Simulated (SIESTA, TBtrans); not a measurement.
# 1,2-ethanediamine between adatoms on two Au(111) faces, 3 x 3 cell: electron transport, first of a series, part 2 of 4

The experiment to be met: break-junction conductances of alkanediamines with 2 to 8 carbon atoms on gold decay with β = 0.91 ± 0.03 per methylene group (Single-molecule circuits with well-defined molecular conductance (2006), arXiv cond-mat/0603281). Aim: the trend of the conductance over a series that starts from 1,2-ethanediamine between adatoms on two Au(111) faces, 3 x 3 cell. The current runs along the third cell vector; the first and last atoms are layers of the leads.

SIESTA 5.4.2 and TBtrans 5.4.2; PBE, numerical atomic orbitals (DZP), PseudoDojo norm-conserving files converted to PSML; Green functions with half-infinite leads (the session's first sound run).

So far. Step 2 (Bulk run of the lead): SIESTA lists orbital radii in bohr. The longest on the lead's atoms, 6.13 bohr, is 3.24 Å, so two such orbitals overlap up to 6.49 Å; the nearest atoms of layers two apart are 9.78 Å apart. The projectors of the pseudopotentials let the Hamiltonian reach a little farther than the overlap.

## (3) Self-consistent junction, 0 V, 86 atoms, case carbon atoms 2

This step: PBE, numerical atomic orbitals (DZP), PseudoDojo norm-conserving files converted to PSML; periodic run of the junction (SIESTA 5.4.2).

The junction runs as a periodic cell, and its Hamiltonian is saved for the transmission.

DEV.fdf

```
SystemLabel DEV
NumberOfAtoms 86
NumberOfSpecies 4
%block ChemicalSpeciesLabel
  1 79 Au
  2 1 H
  3 7 N
  4 6 C
%endblock ChemicalSpeciesLabel
LatticeConstant 1.0 Ang
%block LatticeVectors
  8.845906 0.000000 0.000000
  4.422953 7.660779 0.000000
  0.000000 0.000000 27.072241
%endblock LatticeVectors
AtomicCoordinatesFormat Ang
%block AtomicCoordinatesAndAtomicSpecies
  0.000000 0.000000 1.203775 1
  1.474318 2.553593 1.203775 1
  2.948635 5.107186 1.203775 1
  2.948635 0.000000 1.203775 1
  4.422953 2.553593 1.203775 1
  5.897271 5.107186 1.203775 1
  5.897271 0.000000 1.203775 1
  7.371588 2.553593 1.203775 1
  8.845906 5.107186 1.203775 1
  1.474318 0.851198 3.611326 1
  2.948635 3.404791 3.611326 1
  4.422953 5.958384 3.611326 1
  4.422953 0.851198 3.611326 1
  5.897271 3.404791 3.611326 1
  7.371588 5.958384 3.611326 1
  7.371588 0.851198 3.611326 1
  8.845906 3.404791 3.611326 1
  10.320223 5.958384 3.611326 1
  2.948635 1.702395 6.018877 1
  4.422953 4.255988 6.018877 1
  5.897271 6.809581 6.018877 1
  5.897271 1.702395 6.018877 1
  7.371588 4.255988 6.018877 1
  8.845906 6.809581 6.018877 1
  8.845906 1.702395 6.018877 1
  10.320223 4.255988 6.018877 1
  11.794541 6.809581 6.018877 1
  4.422953 2.553593 8.185672 1
  3.685212 0.466269 9.055011 2
  5.313458 0.384752 9.065305 2
  4.523486 0.943488 9.384604 3
  4.506656 0.978015 10.846981 4
  6.659409 1.220060 11.032680 2
  5.753171 2.737447 11.077593 2
  3.598652 1.493500 11.179546 2
  8.882618 7.610781 11.224461 2
  5.745617 1.693350 11.410159 4
  5.767104 1.661513 12.872536 3
  5.856025 0.698011 13.191835 2
  6.599511 2.148893 13.202127 2
  4.422953 2.553593 14.071468 1
  1.474318 0.851198 16.238263 1
  2.948635 3.404791 16.238263 1
  4.422953 5.958384 16.238263 1
  4.422953 0.851198 16.238263 1
  5.897271 3.404791 16.238263 1
  7.371588 5.958384 16.238263 1
  7.371588 0.851198 16.238263 1
  8.845906 3.404791 16.238263 1
  10.320223 5.958384 16.238263 1
  2.948635 1.702395 18.645814 1
  4.422953 4.255988 18.645814 1
  5.897271 6.809581 18.645814 1
  5.897271 1.702395 18.645814 1
  7.371588 4.255988 18.645814 1
  8.845906 6.809581 18.645814 1
  8.845906 1.702395 18.645814 1
  10.320223 4.255988 18.645814 1
  11.794541 6.809581 18.645814 1
  0.000000 0.000000 21.053364 1
  1.474318 2.553593 21.053364 1
  2.948635 5.107186 21.053364 1
  2.948635 0.000000 21.053364 1
  4.422953 2.553593 21.053364 1
  5.897271 5.107186 21.053364 1
  5.897271 0.000000 21.053364 1
  7.371588 2.553593 21.053364 1
  8.845906 5.107186 21.053364 1
  1.474318 0.851198 23.460915 1
  2.948635 3.404791 23.460915 1
  4.422953 5.958384 23.460915 1
  4.422953 0.851198 23.460915 1
  5.897271 3.404791 23.460915 1
  7.371588 5.958384 23.460915 1
  7.371588 0.851198 23.460915 1
  8.845906 3.404791 23.460915 1
  10.320223 5.958384 23.460915 1
  2.948635 1.702395 25.868466 1
  4.422953 4.255988 25.868466 1
  5.897271 6.809581 25.868466 1
  5.897271 1.702395 25.868466 1
  7.371588 4.255988 25.868466 1
  8.845906 6.809581 25.868466 1
  8.845906 1.702395 25.868466 1
  10.320223 4.255988 25.868466 1
  11.794541 6.809581 25.868466 1
%endblock AtomicCoordinatesAndAtomicSpecies
XC.Functional GGA
XC.Authors PBE
PAO.BasisSize DZP
PAO.EnergyShift 0.01 Ry
PAO.SplitNorm 0.15
Mesh.Cutoff 300 Ry
ElectronicTemperature 300 K
Spin non-polarized
MaxSCFIterations 200
SCF.MustConverge true
SCF.DM.Tolerance 0.0001
SCF.H.Tolerance 0.001 eV
SCF.Mixer.Method Pulay
SCF.Mixer.Weight 0.05
SCF.Mixer.History 10
WriteMullikenPop 1
%block kgrid.MonkhorstPack
  4 0 0 0.0
  0 4 0 0.0
  0 0 2 0.0
%endblock kgrid.MonkhorstPack
%block TS.Elecs
  Left
  Right
%endblock TS.Elecs
%block TS.Elec.Left
  HS ELEC.TSHS
  chemical-potential Left
  semi-inf-direction -A3
  electrode-position 1
  bulk false
  Eta 0.0001 eV
  Out-of-core true
  tbt.Out-of-core false
%endblock TS.Elec.Left
%block TS.Elec.Right
  HS ELEC.TSHS
  chemical-potential Right
  semi-inf-direction +A3
  electrode-position end -1
  bulk false
  Eta 0.0001 eV
  Out-of-core true
  tbt.Out-of-core false
%endblock TS.Elec.Right
%block TS.ChemPots
  Left
  Right
%endblock TS.ChemPots
%block TS.ChemPot.Left
  mu V/2
  contour.eq
    begin
      C-Left
      T-Left
    end
%endblock TS.ChemPot.Left
%block TS.Contour.C-Left
  part circle
  from -130.0 eV + V/2 to -10 kT + V/2
  points 40
  method g-legendre
%endblock TS.Contour.C-Left
%block TS.Contour.T-Left
  part tail
  from prev to inf
  points 10
  method g-fermi
%endblock TS.Contour.T-Left
%block TS.ChemPot.Right
  mu -V/2
  contour.eq
    begin
      C-Right
      T-Right
    end
%endblock TS.ChemPot.Right
%block TS.Contour.C-Right
  part circle
  from -130.0 eV - V/2 to -10 kT - V/2
  points 40
  method g-legendre
%endblock TS.Contour.C-Right
%block TS.Contour.T-Right
  part tail
  from prev to inf
  points 10
  method g-fermi
%endblock TS.Contour.T-Right
TS.Elecs.Neglect.Principal true
TS.Contours.Eq.Pole 2.5 eV
%block TS.Contours.nEq
  neq
%endblock TS.Contours.nEq
%block TS.Contour.nEq.neq
  part line
  from -|V|/2 - 5 kT to |V|/2 + 5 kT
  delta 0.02 eV
  method mid-rule
%endblock TS.Contour.nEq.neq
SaveElectrostaticPotential true
DM.UseSaveDM true
SolutionMethod diagon
TS.HS.Save true
```

Started as:

```console
OMP_NUM_THREADS=1 mpirun -n 8 siesta DEV.fdf > s0.scf0.out
```

The program printed:

```text
[set-up: chosen lines alone; mixer, timer, moment and ruler lines and repeats of a warning are left out throughout]
                           *  WELCOME TO SIESTA  *
reinit: Reading from file DEV.fdf
reinit: System Label: DEV
Semicore shell(s) with  8 electrons included in the valence for Au
# WARNING: This information might be incomplete!
siesta: System type = bulk
initatomlists: Number of atoms, orbitals, and projectors:     86  1498  1922
redata: Spin configuration                          = none
redata: Mesh Cutoff                                 =   300.0000 Ry
redata: Max. number of SCF Iter                     =      200
Total number of electrons:  1432.000000
siesta: k-grid: Number of k-points = 23
Attempting to read DM from file... Failed...
InitMesh: MESH = 80 x 80 x 288 = 1843200
InitMesh: Mesh cutoff (required, used) =   300.000   301.395 Ry
[...]
iscf     Eharris(eV)        E_KS(eV)     FreeEng(eV)     dDmax    Ef(eV) dHmax(eV)
   scf:    1  -298033.999468  -298860.190424  -298860.251079  1.961837  0.378221 47.612377
   scf:    2  -297711.362627  -298753.918599  -298754.004518  0.970156 -0.281732 57.712042
   scf:    3  -299054.734674  -299139.991400  -299140.069186  0.377524 -0.272543 19.045668
   scf:    4  -299313.756553  -299233.045740  -299233.143262  0.349092 -0.865532 11.466220
   scf:    5  -299379.222056  -299331.452216  -299331.508711  0.499897 -2.086378  4.987091
   scf:    6  -299336.845758  -299334.997430  -299335.057586  0.108803 -2.150043  3.506587
   scf:    7  -299334.405419  -299334.710721  -299334.771833  0.008602 -2.167020  3.941410
   scf:    8  -299333.559476  -299334.161079  -299334.224322  0.013702 -2.195388  4.463732
   scf:    9  -299336.606889  -299336.413547  -299336.466232  0.106890 -2.023951  0.795393
   scf:   10  -299336.473118  -299336.531985  -299336.583029  0.020881 -2.043362  0.574987
   scf:   11  -299336.606827  -299336.580008  -299336.631594  0.009996 -2.030362  0.313223
   scf:   12  -299336.523682  -299336.579595  -299336.631859  0.008625 -2.023214  0.334917
   scf:   13  -299336.589175  -299336.598646  -299336.650524  0.007825 -2.036643  0.132542
   scf:   14  -299336.576958  -299336.595215  -299336.647524  0.008848 -2.025602  0.229876
   scf:   15  -299336.605080  -299336.603786  -299336.655983  0.004728 -2.038383  0.016778
   scf:   16  -299336.603788  -299336.603845  -299336.656119  0.001050 -2.038637  0.024473
   scf:   17  -299336.603981  -299336.603962  -299336.656232  0.000511 -2.040194  0.010289
   scf:   18  -299336.604035  -299336.604004  -299336.656300  0.000237 -2.040538  0.006961
   scf:   19  -299336.604057  -299336.604033  -299336.656339  0.000157 -2.041714  0.007140
   scf:   20  -299336.604030  -299336.604037  -299336.656365  0.000340 -2.042814  0.003518
   scf:   21  -299336.604037  -299336.604037  -299336.656367  0.000028 -2.042984  0.003380
   scf:   22  -299336.604040  -299336.604039  -299336.656369  0.000113 -2.043428  0.002300
   scf:   23  -299336.604039  -299336.604039  -299336.656369  0.000018 -2.043508  0.001995
   scf:   24  -299336.604042  -299336.604041  -299336.656370  0.000029 -2.043560  0.001252
   scf:   25  -299336.604038  -299336.604039  -299336.656370  0.000062 -2.043612  0.000407
SCF Convergence by DM+H criterion
max |DM_out - DM_in|         :     0.0000619407
max |H_out - H_in|      (eV) :     0.0004072440
SCF cycle converged after 25 iterations
[...]
siesta: E_KS(eV) =          -299336.6040
[...]
Max    2.402247    constrained
[...]
[... cut ...]
[...]
siesta: Final energy (eV):
siesta:  Band Struct. =  -47192.626589
siesta:       Kinetic =   86252.743876
siesta:       Hartree =  439051.328287
siesta:         Edftu =       0.000000
siesta:       Eso     =       0.000000
siesta:    Ext. field =       0.000000
siesta:         Exch. =  -49696.126378
siesta:         Corr. =   -3073.571878
siesta:     Bulk bias =       0.000000
siesta:   Exch.-corr. =  -52769.698256
siesta:  Ion-electron = -973535.188317
siesta:       Ion-ion =  201664.210370
siesta:       Ekinion =       0.000000
siesta: D3 dispersion =       0.000000
siesta:         Total = -299336.604039
siesta:         Fermi =      -2.043612
[...]
WARNING: BASIS_ENTHALPY and BASIS_HARRIS_ENTHALPY files are deprecated. They will be removed in future releases.
[...]
dhscf: Vacuum level (max, mean) =    1.549092    0.997099 eV
[...]
Job completed
Job completed
```

Run time: 37 min. Hardware: 8 MPI ranks of Arm Neoverse N1, shared host; peak memory 2.4 GiB.

Numbers from this step:

```yaml
free_energy: -299336.6564 eV
fermi_energy: -2.044 eV
orbitals: 1498
```

This run is periodic; the leads' self-energies come in only at the next step. The largest force on an atom between the electrode layers is 3.0 eV/Å, so this geometry lies far from its minimum at this level.

## (4) Transmission at zero bias, 86 atoms, case carbon atoms 2

This step: PBE, numerical atomic orbitals (DZP), PseudoDojo norm-conserving files converted to PSML; Hamiltonian of the periodic cell between leads' self-energies (TBtrans 5.4.2).

With the Hamiltonian fixed, the transmission follows on an energy grid along the real axis; no further self-consistency is needed.

TBT.fdf

```
TS.Voltage 0 eV
TBT.HS DEV.TSHS
%block TBT.k
  4 0 0 0.0
  0 4 0 0.0
  0 0 1 0.0
%endblock TBT.k
%block TBT.Contour.line
  from -1.02 eV to 1.02 eV
  delta 0.04 eV
  method mid-rule
%endblock TBT.Contour.line
TBT.T.Bulk true
TBT.DOS.Gf true
TBT.T.Eig 3
TBT.Elecs.Eta 0.0001 eV
%include DEV.fdf
```

Started as:

```console
OMP_NUM_THREADS=1 mpirun -n 8 tbtrans TBT.fdf > s0.tbt0.out
```

The program printed:

```text
[set-up: chosen lines alone; mixer, timer, moment and ruler lines and repeats of a warning are left out throughout]
                           *  WELCOME TO TBtrans  *
reinit: Reading from file TBT.fdf
reinit: System Label: DEV
tbt: Number of transport k-points = 10
tbt: Electronic temperature (reference)             =  300.0000 K
tbt: No applied bias
tbt:           >> Electrodes <<
tbt: >> Left
tbt:   Chemical shift                               =    0.000000 eV
tbt:   Electronic temperature                       =  300.000000 K
tbt:   Electrode self-energy imaginary Eta          =  0.1000E-03 eV
tbt: >> Right
tbt:   Chemical shift                               =    0.000000 eV
tbt:   Electronic temperature                       =  300.000000 K
tbt:   Electrode self-energy imaginary Eta          =  0.1000E-03 eV
ts:              >> TBtrans contour <<
 Left principal cell is perfect!
 Right principal cell is perfect!
Region (32): [A]-device
  [ 28 -- 59 ]
  [ 1 -- 27 ]
  [ 28 -- 37 ]
  [ 60 -- 86 ]
  [ 42 -- 59 ]
Region (3): [TRI] device region
tbt: [memory] sum of electrode and sparse: 52.509 MB
tbt: Estimated file size of DEV.TBT.nc: 2.940 MB
[...]
Currents (ensure entire Fermi function window):
Left -> Right, V [V] / I [A]:  0.00000     V /  0.00000     A
Left -> Right, V [V] / P [W]:  0.00000     V /  0.00000     W
```

Wall time 25 min (8 MPI ranks); peak memory 1.3 GiB.

Numbers from this step:

| Property | Result |
| --- | --- |
| transmission at the Fermi level | 0.001670 |
| open channels of the lead | 7.685 |
| conductance | 0.001689 G₀ |
| thermopower | -16.61 μV/K |

One spin. Transmission against energy, zero at the Fermi level:

```
energy (eV)  transmission
     -1.000        4.7e-4
     -0.880        5.1e-4
     -0.760        5.7e-4
     -0.640        6.5e-4
     -0.520       0.00117
     -0.440       0.00221
     -0.400       0.00208
     -0.280       0.00113
     -0.160       0.00125
     -0.040       0.00154
      0.000       0.00167
      0.040       0.00182
      0.160       0.00259
      0.240       0.00758
      0.280       0.00712
      0.400       0.00166
      0.520       0.00175
      0.640       0.00218
      0.760       0.00275
      0.880       0.00348
      1.000       0.00444
```

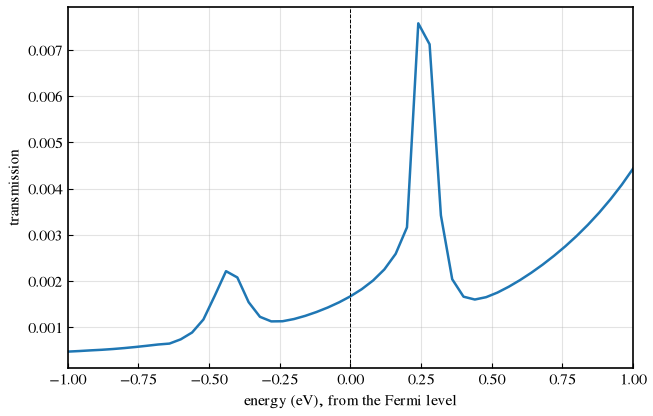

Transmission, plotted against energy.

At the mean Fermi level; k in fractions of b1, b2. Transmission by k:

```
   k1         k2  weight         t
-0.25  -9.19e-18   0.125  0.002334
    0          0  0.0625   1.09e-4
  0.5   1.84e-17  0.0625  0.001277
-0.25       0.25   0.125  0.001252
    0       0.25   0.125  0.002332
 0.25       0.25   0.125  0.002642
  0.5       0.25   0.125  0.001388
-0.25        0.5   0.125   0.00139
    0        0.5  0.0625  0.001274
  0.5        0.5  0.0625  0.001378
```

One spin. Open channels of the lead against energy, zero at the Fermi level:

```
energy (eV)  open channels of the lead
     -1.000                       5.69
     -0.880                       5.69
     -0.760                       5.69
     -0.640                       5.69
     -0.520                       5.81
     -0.400                       6.56
     -0.280                       7.68
     -0.160                       7.68
     -0.040                       7.68
      0.000                       7.68
      0.040                       7.68
      0.160                       7.68
      0.280                       7.31
      0.400                       7.31
      0.520                       7.31
      0.640                       7.31
      0.760                       7.31
      0.880                       7.31
      1.000                       7.31
```

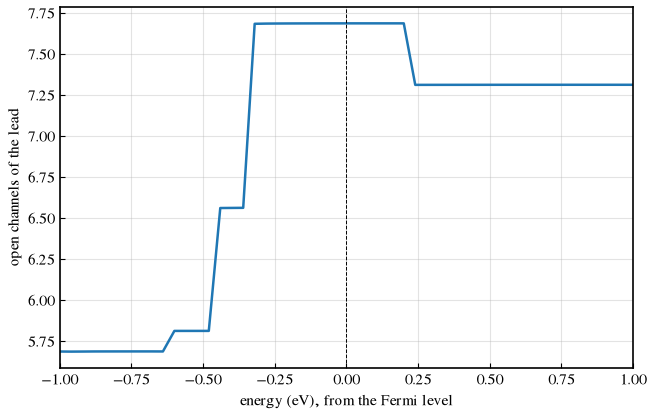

Open channels of the lead, plotted against energy.

The eigenchannel transmission by energy, zero at the Fermi level:

```
energy (eV)  channel 1  channel 2  channel 3
     -1.000     3.9e-4     6.5e-5     1.5e-5
     -0.880     4.2e-4     7.5e-5     1.5e-5
     -0.760     4.6e-4     8.9e-5     1.5e-5
     -0.640     5.2e-4     1.1e-4     1.6e-5
     -0.520    0.00102     1.2e-4     1.6e-5
     -0.400    0.00190     1.5e-4     1.7e-5
     -0.280     9.1e-4     1.9e-4     2.0e-5
     -0.160     9.7e-4     2.4e-4     2.4e-5
     -0.040    0.00119     3.0e-4     2.9e-5
      0.000    0.00130     3.3e-4     3.1e-5
      0.040    0.00143     3.5e-4     3.2e-5
      0.160    0.00210     4.3e-4     3.8e-5
      0.280    0.00663     4.3e-4     4.4e-5
      0.400    0.00113     4.6e-4     4.9e-5
      0.520    0.00113     5.6e-4     4.4e-5
      0.640    0.00140     7.1e-4     5.1e-5
      0.760    0.00176     9.1e-4     6.2e-5
      0.880    0.00223    0.00115     7.7e-5
      1.000    0.00285    0.00145     9.7e-5
```

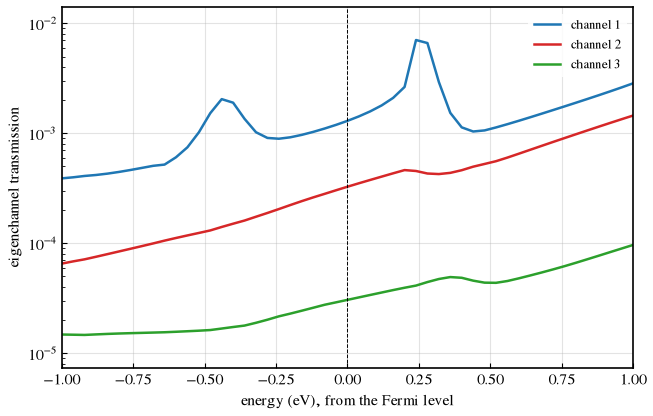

Eigenchannel transmission, plotted against energy.

The conductance is 0.00169 G0. The largest eigenchannels at the Fermi level pass 0.0013, 3.3e-4 and 3.1e-5 (means over the transverse mesh). The thermopower is negative, since T(E) rises through the Fermi level. By hand: With G0 = 2e²/h = 77.48 µS, G = 0.00169 × 77.48 µS = 0.131 µS, a resistance of 7.64 MΩ a cell. Mott's formula S = −(π²k²T/3e) d ln T/dE has the factor 7.33 µV/K × eV at 300 K; T(−0.05 eV) = 0.001512 and T(+0.05 eV) = 0.001870 give a slope of 2.13 per eV and S ≈ -15.6 µV/K, against -16.6 from the full integral.

## (5) The junction at zero bias, 92 atoms, case carbon atoms 4

This step: PBE, numerical atomic orbitals (DZP), PseudoDojo norm-conserving files converted to PSML; periodic run of the junction (SIESTA 5.4.2).

System of this step: 1,4-butanediamine between adatoms on two Au(111) faces, 3 x 3 cell. The cell holds 92 atoms: 74 Au, 12 H, 2 N and 4 C. Its edges and angles: a = 8.846 Å, b = 8.846 Å, c = 29.164 Å, α = 90.0°, β = 90.0°, γ = 60.0°. Regions: left electrode layer, 27 atoms (27 Au); scattering region, 38 atoms (20 Au, 12 H, 2 N and 4 C); right electrode layer, 27 atoms (27 Au). The structure's axis is c.

Changed here: carbon atoms 4.

DEV.fdf: that of step 3 with these lines changed.

```diff
@@ -1,3 +1,3 @@
 SystemLabel DEV
-NumberOfAtoms 86
+NumberOfAtoms 92
 NumberOfSpecies 4
@@ -13,3 +13,3 @@
   4.422953 7.660779 0.000000
-  0.000000 0.000000 27.072241
+  0.000000 0.000000 29.164319
 %endblock LatticeVectors
@@ -45,60 +45,11 @@
   4.422953 2.553593 8.185672 1
-  3.685212 0.466269 9.055011 2
-  5.313458 0.384752 9.065305 2
-  4.523486 0.943488 9.384604 3
-  4.506656 0.978015 10.846981 4
-  6.659409 1.220060 11.032680 2
-  5.753171 2.737447 11.077593 2
-  3.598652 1.493500 11.179546 2
-  8.882618 7.610781 11.224461 2
-  5.745617 1.693350 11.410159 4
-  5.767104 1.661513 12.872536 3
-  5.856025 0.698011 13.191835 2
-  6.599511 2.148893 13.202127 2
-  4.422953 2.553593 14.071468 1
-  1.474318 0.851198 16.238263 1
-  2.948635 3.404791 16.238263 1
-  4.422953 5.958384 16.238263 1
-  4.422953 0.851198 16.238263 1
-  5.897271 3.404791 16.238263 1
-  7.371588 5.958384 16.238263 1
-  7.371588 0.851198 16.238263 1
-  8.845906 3.404791 16.238263 1
-  10.320223 5.958384 16.238263 1
-  2.948635 1.702395 18.645814 1
-  4.422953 4.255988 18.645814 1
-  5.897271 6.809581 18.645814 1
-  5.897271 1.702395 18.645814 1
-  7.371588 4.255988 18.645814 1
-  8.845906 6.809581 18.645814 1
-  8.845906 1.702395 18.645814 1
-  10.320223 4.255988 18.645814 1
-  11.794541 6.809581 18.645814 1
-  0.000000 0.000000 21.053364 1
-  1.474318 2.553593 21.053364 1
-  2.948635 5.107186 21.053364 1
-  2.948635 0.000000 21.053364 1
-  4.422953 2.553593 21.053364 1
-  5.897271 5.107186 21.053364 1
-  5.897271 0.000000 21.053364 1
-  7.371588 2.553593 21.053364 1
-  8.845906 5.107186 21.053364 1
-  1.474318 0.851198 23.460915 1
-  2.948635 3.404791 23.460915 1
-  4.422953 5.958384 23.460915 1
-  4.422953 0.851198 23.460915 1
-  5.897271 3.404791 23.460915 1
-  7.371588 5.958384 23.460915 1
-  7.371588 0.851198 23.460915 1
-  8.845906 3.404791 23.460915 1
-  10.320223 5.958384 23.460915 1
-  2.948635 1.702395 25.868466 1
-  4.422953 4.255988 25.868466 1
-  5.897271 6.809581 25.868466 1
-  5.897271 1.702395 25.868466 1
-  7.371588 4.255988 25.868466 1
-  8.845906 6.809581 25.868466 1
-  8.845906 1.702395 25.868466 1
-  10.320223 4.255988 25.868466 1
-  11.794541 6.809581 25.868466 1
+  2.162735 3.039196 8.654479 2
+  2.938626 4.444223 8.941816 2
+[... 56 atom lines left out ...]
+  5.897271 1.702395 27.960544 1
+  7.371588 4.255988 27.960544 1
+  8.845906 6.809581 27.960544 1
+  8.845906 1.702395 27.960544 1
+  10.320223 4.255988 27.960544 1
+  11.794541 6.809581 27.960544 1
 %endblock AtomicCoordinatesAndAtomicSpecies
```

Atom lines that are left out differ too.

Started as:

```console
OMP_NUM_THREADS=1 mpirun -n 8 siesta DEV.fdf > s1.scf0.out
```

The program printed:

```text
[...]
initatomlists: Number of atoms, orbitals, and projectors:     92  1544  1958
siesta: k-grid: Number of k-points = 23
Attempting to read DM from file... Failed...
InitMesh: MESH = 80 x 80 x 320 = 2048000
[...]
iscf     Eharris(eV)        E_KS(eV)     FreeEng(eV)     dDmax    Ef(eV) dHmax(eV)
[...]
scf:   23  -299728.209297  -299728.209299  -299728.261989  0.000059 -2.114979  0.001417
   scf:   24  -299728.209294  -299728.209296  -299728.261990  0.000056 -2.115016  0.001294
   scf:   25  -299728.209289  -299728.209293  -299728.261990  0.000067 -2.115081  0.001229
   scf:   26  -299728.209294  -299728.209294  -299728.261990  0.000017 -2.115090  0.000778
[...]
SCF Convergence by DM+H criterion
max |DM_out - DM_in|         :     0.0000170777
max |H_out - H_in|      (eV) :     0.0007775888
SCF cycle converged after 26 iterations
siesta:         Total = -299728.209294
siesta:         Fermi =      -2.115090
dhscf: Vacuum level (max, mean) =    1.458198    0.782537 eV
Job completed
```

Wall time 42 min (8 MPI ranks); peak memory 2.4 GiB.

The largest force on an atom between the electrode layers is 3.0 eV/Å, so this geometry lies far from its minimum at this level.

[end of part 2 of 4]

[Logs are printed without paths, hosts, clocks, repeated set-up lines and the standing remarks that a program may print on its own settings, such as how far it seeks lower states.]

[Hosts, paths, dates, database ids (printed as entryN), source tags and the programs' standing remarks are cut or masked in the printed files.]

[The hand estimate by Mott's formula is printed only where it lies within 25 % of the full integral.]
